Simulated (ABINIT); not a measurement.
## Zero-point renormalisation of the gap of BN by perturbation theory

Aim: the zero-point and thermal shift of the gap of BN in non-adiabatic Allen–Heine–Cardona theory.

Calculated with ABINIT 10.8.3; DFT LDA, scalar-relativistic, plane waves, PseudoDojo norm-conserving pseudopotentials.

## Step 1: The structure

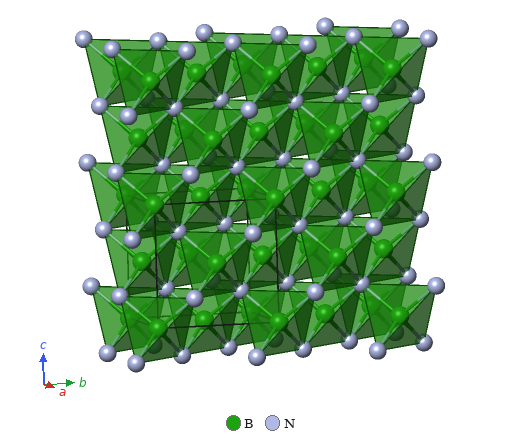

The cell as given, slightly off an axis (boron green, nitrogen light blue). 1×2×2 cells are drawn. This picture shows the conventional cell, with its axes. Some periodic images of atoms are drawn too.

## Step 2: Ground state

The ground state, with its potential written out for the Sternheimer part of the self-energy.

Contents of gs.abi:

```
# ground state
tolvrs 1.0d-16
prtden 1
prtwf 1

# basis, mesh and filling
ecut 42.0
ngkpt 8 8 8
nshiftk 1
shiftk 0.0 0.0 0.0
istwfk *1
occopt 1
nband 4
nstep 100
diemac 9.0
prtebands 0
prtgsr 0

# cell and atoms
acell 3*1.0 Angstrom
rprim 
    -1.813001 0.0 1.813001
    0.0 1.813001 1.813001
    -1.813001 1.813001 0.0
ntypat 2
znucl 5 7
natom 2
typat 1 2
xred 
    0.0 0.0 0.0
    0.75 0.75 0.75
pp_dirpath "./pseudo"
pseudos "B.upf, N.upf"

prtpot 1
```

Command:

```sh
> OMP_NUM_THREADS=1 mpirun -n 5 abinit gs.abi > gs.log
```

Numbers of over 12 decimals in the logs are rounded to 6 here.

The log of the run:

```text
- input  file    -> gs.abi
- output file    -> gs.abo
- root for input  files -> gsi
- root for output files -> gso

 Symmetries : space group F-4 3 m (#216); Bravais cF (face-center cubic)
================================================================================
 Values of the parameters that define the memory need of the present run
     intxc =       0    ionmov =       0      iscf =       7    lmnmax =       4
     lnmax =       4     mgfft =      30  mpssoang =       2    mqgrid =    3001
[...]
0.04688    0.09375    0.04688    0.02344    0.01172
           xangst      0.0000000000E+00  0.0000000000E+00  0.0000000000E+00
[...]
xcart      0.0000000000E+00  0.0000000000E+00  0.0000000000E+00
                      -5.1391130340E+00  5.1391130340E+00  5.1391130340E+00
             xred      0.0000000000E+00  0.0000000000E+00  0.0000000000E+00
                       7.5000000000E-01  7.5000000000E-01  7.5000000000E-01
            znucl        5.00000    7.00000

================================================================================
[key lines of the parts left out:]
pressure_GPa:  -1.3852E+01
```

Wall time 4.8 s (5 MPI ranks of Intel Xeon at 2.80GHz (Skylake/Cascade Lake), shared host); peak memory 0.07 GiB; 22 s of CPU time.

Numbers from this step:

```
free energy     : -365.3171 eV
volume per atom : 5.959 Å³
pressure        : -13.85 GPa
```

At -13.9 GPa the cell is away from the equilibrium volume of this level: left free, it would shrink.

## Step 3: Phonons and first-order potentials

Phonons and first-order potentials on the 4×4×4 mesh, with the field response for the long-range dipole terms.

Contents of dfpt.abi:

```
ndtset 9

# common to the responses
getwfk_filepath "gso_WFK"
nqpt 1
kptopt 3
rfphon 1
rfatpol 1 2
rfdir 1 1 1
tolvrs 1.0d-08
prtpot 1
prtwf 0
prepgkk 0

# d/dk
qpt1 0.0 0.0 0.0
kptopt1 2
rfphon1 0
rfelfd1 2
iscf1 -3
tolvrs1 0.0
tolwfr1 1.0d-18
prtwf1 1
prtpot1 0

# zone centre: displacements and field
qpt2 0.0 0.0 0.0
kptopt2 2
rfelfd2 3
getddk2 1

# the other wavevectors
qpt3 0.25 0.0 0.0
qpt4 0.5 0.0 0.0
qpt5 0.25 0.25 0.0
qpt6 0.5 0.25 0.0
qpt7 -0.25 0.25 0.0
qpt8 0.5 0.5 0.0
qpt9 -0.25 0.5 0.25
getwfq_filepath3 "gso_WFK"
getwfq_filepath4 "gso_WFK"
getwfq_filepath5 "gso_WFK"
getwfq_filepath6 "gso_WFK"
getwfq_filepath7 "gso_WFK"
getwfq_filepath8 "gso_WFK"
getwfq_filepath9 "gso_WFK"

# basis, mesh and filling
ecut 42.0
ngkpt 8 8 8
nshiftk 1
shiftk 0.0 0.0 0.0
istwfk *1
occopt 1
nband 4
nstep 100
diemac 9.0
prtebands 0
prtgsr 0

# cell and atoms
acell 3*1.0 Angstrom
rprim 
    -1.813001 0.0 1.813001
    0.0 1.813001 1.813001
    -1.813001 1.813001 0.0
ntypat 2
znucl 5 7
natom 2
typat 1 2
xred 
    0.0 0.0 0.0
    0.75 0.75 0.75
pp_dirpath "./pseudo"
pseudos "B.upf, N.upf"
```

Command:

```sh
> OMP_NUM_THREADS=1 mpirun -n 5 abinit dfpt.abi > dfpt.log
```

The log of the run:

```text
- input  file    -> dfpt.abi
- output file    -> dfpt.abo
- root for input  files -> dfpti
- root for output files -> dfpto

 DATASET    1 : space group F-4 3 m (#216); Bravais cF (face-center cubic)
================================================================================
 Values of the parameters that define the memory need for DATASET  1 (RF).
     intxc =       0      iscf =      -3    lmnmax =       4     lnmax =       4
     mgfft =      30  mpssoang =       2    mqgrid =    3001     natom =       2
[...]
[...]
                       outvars : Printing only first  50 k-points.
           xangst      0.0000000000E+00  0.0000000000E+00  0.0000000000E+00
[...]
xcart      0.0000000000E+00  0.0000000000E+00  0.0000000000E+00
                      -5.1391130340E+00  5.1391130340E+00  5.1391130340E+00
             xred      0.0000000000E+00  0.0000000000E+00  0.0000000000E+00
                       7.5000000000E-01  7.5000000000E-01  7.5000000000E-01
            znucl        5.00000    7.00000

================================================================================
```

Run time: 18 min. Hardware: 5 MPI ranks; peak memory 0.11 GiB; 72 min of CPU time.

ε∞:

```
4.56 0.00 0.00
0.00 4.56 0.00
0.00 0.00 4.56
```

The ε∞ is isotropic, 4.56.

## Step 4: Bands for the sum, n bands 18

The sum over wavevectors needs wavefunctions at k + q, with a few empty bands.

Contents of nscf4_14.abi:

```
# bands on the mesh of the sum
iscf -2
getden_filepath "gso_DEN"
tolwfr 1.0d-16
nbdbuf 4
prtwf 1

# basis, mesh and filling
ecut 42.0
ngkpt 4 4 4
nshiftk 1
shiftk 0.0 0.0 0.0
istwfk *1
occopt 1
nband 18
nstep 100
diemac 9.0
prtebands 0
prtgsr 0

# cell and atoms
acell 3*1.0 Angstrom
rprim 
    -1.813001 0.0 1.813001
    0.0 1.813001 1.813001
    -1.813001 1.813001 0.0
ntypat 2
znucl 5 7
natom 2
typat 1 2
xred 
    0.0 0.0 0.0
    0.75 0.75 0.75
pp_dirpath "./pseudo"
pseudos "B.upf, N.upf"
```

Command:

```sh
> OMP_NUM_THREADS=1 mpirun -n 5 abinit nscf4_14.abi > nscf4_14.log
```

The log of the run:

```text
- input  file    -> nscf4_14.abi
- output file    -> nscf4_14.abo
- root for input  files -> nscf4_14i
- root for output files -> nscf4_14o

 Symmetries : space group F-4 3 m (#216); Bravais cF (face-center cubic)
================================================================================
 Values of the parameters that define the memory need of the present run
     intxc =       0    ionmov =       0      iscf =      -2    lmnmax =       4
     lnmax =       4     mgfft =      30  mpssoang =       2    mqgrid =    3001
[...]
typat      1  2
              wtk        0.01563    0.12500    0.06250    0.09375    0.37500    0.18750
                         0.04688    0.09375
           xangst      0.0000000000E+00  0.0000000000E+00  0.0000000000E+00
[...]
xcart      0.0000000000E+00  0.0000000000E+00  0.0000000000E+00
                      -5.1391130340E+00  5.1391130340E+00  5.1391130340E+00
             xred      0.0000000000E+00  0.0000000000E+00  0.0000000000E+00
                       7.5000000000E-01  7.5000000000E-01  7.5000000000E-01
            znucl        5.00000    7.00000

================================================================================
```

Run time: 4.5 s. Hardware: 5 MPI ranks; peak memory 0.07 GiB; 20 s of CPU time.

This step gave:

```yaml
gap_on_the_mesh_of_this_run: 4.407 eV
```

## Step 5: Self-energy, k-mesh 4×4×4, fine mesh 4×4×4

The Fan–Migdal and Debye–Waller terms at the band edges. High empty bands enter by the Sternheimer equation, and the divergence of polar coupling at the zone centre is integrated analytically.

Contents of eph_q4.abi:

```
# electron-phonon self-energy
optdriver 7
eph_task 4
getddb_filepath "merged_DDB"
getdvdb_filepath "merged_DVDB"
getwfk_filepath "nscf4_14o_WFK"
getpot_filepath "gso_POT"
ddb_ngqpt 4 4 4
eph_ngqpt_fine 4 4 4
eph_stern 1
eph_intmeth 1
zcut 0.01 eV
tmesh 0.0 100.0 9
gw_qprange 0
symsigma 1
eph_frohl_ntheta 12
nfreqsp 241
freqspmax 2.4 eV
prtphdos 0
mixprec 1
boxcutmin 1.1
tolwfr 1.0d-14

# basis, mesh and filling
ecut 42.0
ngkpt 4 4 4
nshiftk 1
shiftk 0.0 0.0 0.0
istwfk *1
occopt 1
nband 14
nstep 100
diemac 9.0
prtebands 0
prtgsr 0

# cell and atoms
acell 3*1.0 Angstrom
rprim 
    -1.813001 0.0 1.813001
    0.0 1.813001 1.813001
    -1.813001 1.813001 0.0
ntypat 2
znucl 5 7
natom 2
typat 1 2
xred 
    0.0 0.0 0.0
    0.75 0.75 0.75
pp_dirpath "./pseudo"
pseudos "B.upf, N.upf"
```

Contents of mrgddb.in:

```
merged_DDB
merged
8
dfpto_DS2_DDB
dfpto_DS3_DDB
dfpto_DS4_DDB
dfpto_DS5_DDB
dfpto_DS6_DDB
dfpto_DS7_DDB
dfpto_DS8_DDB
dfpto_DS9_DDB
```

Contents of mrgdv.in:

```
merged_DVDB
merged
28
dfpto_DS2_POT1
dfpto_DS2_POT4
dfpto_DS3_POT1
dfpto_DS3_POT2
dfpto_DS3_POT4
dfpto_DS3_POT5
dfpto_DS4_POT1
dfpto_DS4_POT2
dfpto_DS4_POT4
dfpto_DS4_POT5
dfpto_DS5_POT1
dfpto_DS5_POT4
dfpto_DS6_POT1
dfpto_DS6_POT2
dfpto_DS6_POT3
dfpto_DS6_POT4
dfpto_DS6_POT5
dfpto_DS6_POT6
dfpto_DS7_POT1
dfpto_DS7_POT3
dfpto_DS7_POT4
dfpto_DS7_POT6
dfpto_DS8_POT1
dfpto_DS8_POT4
dfpto_DS9_POT1
dfpto_DS9_POT2
dfpto_DS9_POT4
dfpto_DS9_POT5
```

Command:

```sh
> OMP_NUM_THREADS=1 mpirun -n 5 abinit eph_q4.abi > eph_q4.log
```

The log of the run:

```text
- input  file    -> eph_q4.abi
- output file    -> eph_q4.abo
- root for input  files -> eph_q4i
- root for output files -> eph_q4o

 Symmetries : space group F-4 3 m (#216); Bravais cF (face-center cubic)
================================================================================
 Values of the parameters that define the memory need of the present run
     intxc =       0    ionmov =       0      iscf =       7    lmnmax =       4
     lnmax =       4     mgfft =      16  mpssoang =       2    mqgrid =    3001
[...]
tolwfr      1.00000000E-14
            tmesh      0.00000000E+00  1.00000000E+02  9.00000000E+00
            typat      1  2
           xangst      0.0000000000E+00  0.0000000000E+00  0.0000000000E+00
[...]
xcart      0.0000000000E+00  0.0000000000E+00  0.0000000000E+00
                      -5.1391130340E+00  5.1391130340E+00  5.1391130340E+00
             xred      0.0000000000E+00  0.0000000000E+00  0.0000000000E+00
                       7.5000000000E-01  7.5000000000E-01  7.5000000000E-01
             zcut      3.67493222E-04 Hartree
            znucl        5.00000    7.00000

================================================================================
```

It took 5.5 s on 5 MPI ranks; peak memory 0.08 GiB.

Bands 1 to 4 are filled; E_QP and Z are left blank where the level sits near a pole and the linearised equation fails. Self energy, by row:

```csv
T (K),k1,k2,k3,band,E_KS (eV),E_QP (eV),E_QP - E_KS (eV),Re Sigma(E_KS) (eV),Im Sigma(E_KS) (eV),Z,Fan-Migdal (eV),Debye-Waller (eV)
0,0,0,0,2,7.888,8.061,0.173,0.259,-0.001,0.67,-2.078,2.337
0,0,0,0,3,7.888,8.061,0.173,0.259,-0.001,0.67,-2.078,2.337
0,0,0,0,4,7.888,8.061,0.173,0.259,-0.001,0.67,-2.078,2.337
0,0,0,0,5,16.59,16.39,-0.198,-0.314,-0.003,0.631,-1.809,1.494
0,0,0,0,6,16.59,16.39,-0.198,-0.314,-0.003,0.631,-1.809,1.494
0,0,0,0,7,16.59,16.39,-0.198,-0.314,-0.003,0.631,-1.809,1.494
300,0,0,0,2,7.888,8.062,0.174,0.262,-0.001,0.665,-2.339,2.6
300,0,0,0,3,7.888,8.062,0.174,0.262,-0.001,0.665,-2.339,2.6
300,0,0,0,4,7.888,8.062,0.174,0.262,-0.001,0.665,-2.339,2.6
300,0,0,0,5,16.59,16.39,-0.201,-0.323,-0.003,0.622,-1.966,1.642
300,0,0,0,6,16.59,16.39,-0.201,-0.323,-0.003,0.622,-1.966,1.642
300,0,0,0,7,16.59,16.39,-0.201,-0.323,-0.003,0.622,-1.966,1.642
600,0,0,0,2,7.888,8.066,0.178,0.284,-0.001,0.627,-3.313,3.597
600,0,0,0,3,7.888,8.066,0.178,0.284,-0.001,0.627,-3.313,3.597
600,0,0,0,4,7.888,8.066,0.178,0.284,-0.001,0.627,-3.313,3.597
600,0,0,0,5,16.59,16.38,-0.213,-0.374,-0.004,0.57,-2.6,2.226
600,0,0,0,6,16.59,16.38,-0.213,-0.374,-0.004,0.57,-2.6,2.226
600,0,0,0,7,16.59,16.38,-0.213,-0.374,-0.004,0.57,-2.6,2.226
0,0.5,0.5,0,3,3.001,3.159,0.158,0.265,-0.006,0.598,-1.335,1.6
0,0.5,0.5,0,4,3.001,3.159,0.158,0.265,-0.006,0.598,-1.335,1.6
0,0.5,0.5,0,5,12.29,12.07,-0.221,-0.358,-0.006,0.617,-0.696,0.338
300,0.5,0.5,0,3,3.001,3.16,0.159,0.278,-0.007,0.571,-1.497,1.776
300,0.5,0.5,0,4,3.001,3.16,0.159,0.278,-0.007,0.571,-1.497,1.776
300,0.5,0.5,0,5,12.29,12.07,-0.222,-0.362,-0.006,0.614,-0.733,0.371
600,0.5,0.5,0,3,3.001,-,-,0.346,-0.012,-,-2.101,2.447
600,0.5,0.5,0,4,3.001,-,-,0.346,-0.012,-,-2.101,2.447
600,0.5,0.5,0,5,12.29,12.07,-0.228,-0.391,-0.007,0.583,-0.895,0.503
```

Non-adiabatic Allen-Heine-Cardona theory, fixed cell. Shift of the fundamental gap, on the mass shell against temperature:

```csv
temperature (K),"shift of the fundamental gap, on the mass shell (meV)"
0,-617
100,-617
200,-617
300,-624
400,-636
500,-653
600,-675
700,-700
800,-729
```

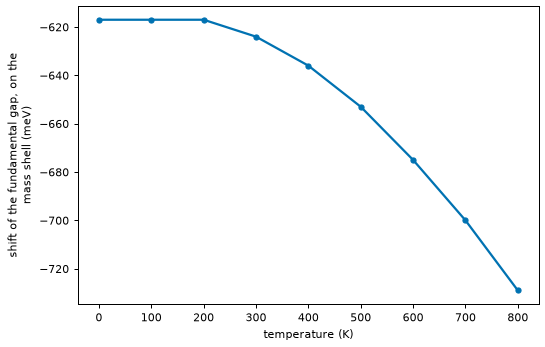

Shift of the fundamental gap, on the mass shell, plotted against temperature.

## Step 6: The electron–phonon self-energy, k-mesh 8×8×8, fine mesh 8×8×8

A denser mesh for the sum, with the potentials interpolated from the coarse one.

eph_q8.abi, as its differences from eph_q4.abi of step 5:

```diff
@@ -5,6 +5,6 @@
 getdvdb_filepath "merged_DVDB"
-getwfk_filepath "nscf4_14o_WFK"
+getwfk_filepath "nscf8_14o_WFK"
 getpot_filepath "gso_POT"
 ddb_ngqpt 4 4 4
-eph_ngqpt_fine 4 4 4
+eph_ngqpt_fine 8 8 8
 eph_stern 1
@@ -25,3 +25,3 @@
 ecut 42.0
-ngkpt 4 4 4
+ngkpt 8 8 8
 nshiftk 1
```

Command:

```sh
> OMP_NUM_THREADS=1 mpirun -n 5 abinit eph_q8.abi > eph_q8.log
```

The log of the run:

```text
- input  file    -> eph_q8.abi
- output file    -> eph_q8.abo
- root for input  files -> eph_q8i
- root for output files -> eph_q8o

 Symmetries : space group F-4 3 m (#216); Bravais cF (face-center cubic)
================================================================================
 Values of the parameters that define the memory need of the present run
     intxc =       0    ionmov =       0      iscf =       7    lmnmax =       4
     lnmax =       4     mgfft =      16  mpssoang =       2    mqgrid =    3001
[...]
tolwfr      1.00000000E-14
            tmesh      0.00000000E+00  1.00000000E+02  9.00000000E+00
            typat      1  2
           xangst      0.0000000000E+00  0.0000000000E+00  0.0000000000E+00
[...]
xcart      0.0000000000E+00  0.0000000000E+00  0.0000000000E+00
                      -5.1391130340E+00  5.1391130340E+00  5.1391130340E+00
             xred      0.0000000000E+00  0.0000000000E+00  0.0000000000E+00
                       7.5000000000E-01  7.5000000000E-01  7.5000000000E-01
             zcut      3.67493222E-04 Hartree
            znucl        5.00000    7.00000

================================================================================
```

Wall time 9.9 s (5 MPI ranks); peak memory 0.09 GiB.

Bands 1 to 4 are filled; E_QP and Z are left blank where the level sits near a pole and the linearised equation fails. Self energy, by row:

```csv
T (K),k1,k2,k3,band,E_KS (eV),E_QP (eV),E_QP - E_KS (eV),Re Sigma(E_KS) (eV),Im Sigma(E_KS) (eV),Z,Fan-Migdal (eV),Debye-Waller (eV)
0,0,0,0,2,7.888,8.067,0.179,0.211,-0.001,0.847,-2.194,2.406
0,0,0,0,3,7.888,8.067,0.179,0.211,-0.001,0.847,-2.194,2.406
0,0,0,0,4,7.888,8.067,0.179,0.211,-0.001,0.847,-2.194,2.406
0,0,0,0,5,16.59,-,-,-0.147,-0.014,-,-1.679,1.532
0,0,0,0,6,16.59,-,-,-0.147,-0.014,-,-1.679,1.532
0,0,0,0,7,16.59,-,-,-0.147,-0.014,-,-1.679,1.532
300,0,0,0,2,7.888,8.069,0.181,0.215,-0.001,0.842,-2.543,2.758
300,0,0,0,3,7.888,8.069,0.181,0.215,-0.001,0.842,-2.543,2.758
300,0,0,0,4,7.888,8.069,0.181,0.215,-0.001,0.842,-2.543,2.758
300,0,0,0,5,16.59,-,-,-0.156,-0.015,-,-1.885,1.729
300,0,0,0,6,16.59,-,-,-0.156,-0.015,-,-1.885,1.729
300,0,0,0,7,16.59,-,-,-0.156,-0.015,-,-1.885,1.729
600,0,0,0,2,7.888,8.085,0.197,0.244,-0.002,0.806,-3.653,3.897
600,0,0,0,3,7.888,8.085,0.197,0.244,-0.002,0.806,-3.653,3.897
600,0,0,0,4,7.888,8.085,0.197,0.244,-0.002,0.806,-3.653,3.897
600,0,0,0,5,16.59,-,-,-0.205,-0.019,-,-2.596,2.391
600,0,0,0,6,16.59,-,-,-0.205,-0.019,-,-2.596,2.391
600,0,0,0,7,16.59,-,-,-0.205,-0.019,-,-2.596,2.391
0,0.5,0.5,0,3,3.001,-,-,0.008,-0.208,-,-1.637,1.645
0,0.5,0.5,0,4,3.001,-,-,0.008,-0.208,-,-1.637,1.645
0,0.5,0.5,0,5,12.29,12.09,-0.208,-0.235,-0.001,0.885,-0.582,0.346
300,0.5,0.5,0,3,3.001,-,-,0.008,-0.213,-,-1.872,1.881
300,0.5,0.5,0,4,3.001,-,-,0.008,-0.213,-,-1.872,1.881
300,0.5,0.5,0,5,12.29,12.08,-0.212,-0.241,-0.001,0.882,-0.632,0.391
600,0.5,0.5,0,3,3.001,-,-,-0.002,-0.239,-,-2.649,2.647
600,0.5,0.5,0,4,3.001,-,-,-0.002,-0.239,-,-2.649,2.647
600,0.5,0.5,0,5,12.29,12.06,-0.238,-0.275,-0.002,0.863,-0.816,0.541
```

Non-adiabatic Allen-Heine-Cardona theory, fixed cell. The shift of the fundamental gap, on the mass shell by temperature:

```csv
temperature (K),"shift of the fundamental gap, on the mass shell (meV)"
0,-446
100,-446
200,-449
300,-456
400,-471
500,-492
600,-519
700,-551
800,-585
```

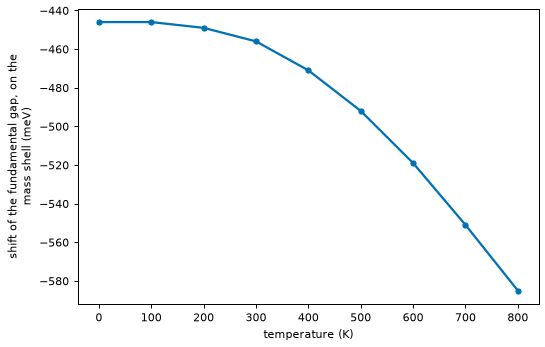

Shift of the fundamental gap, on the mass shell against temperature.

On the mass shell the zero-point shift moves by +171 meV from the mesh before.

(Part 1 of 3 ends here.)

[Launcher and loader lines and one remark on files are left out of these logs.]

[Logs are printed without paths, hosts, clocks, repeated set-up lines and the standing remarks that a program may print on its own settings, such as how far it seeks lower states.]

[Hosts, paths, dates, database ids (printed as entryN), source tags and the programs' standing remarks are cut or masked in the printed files.]
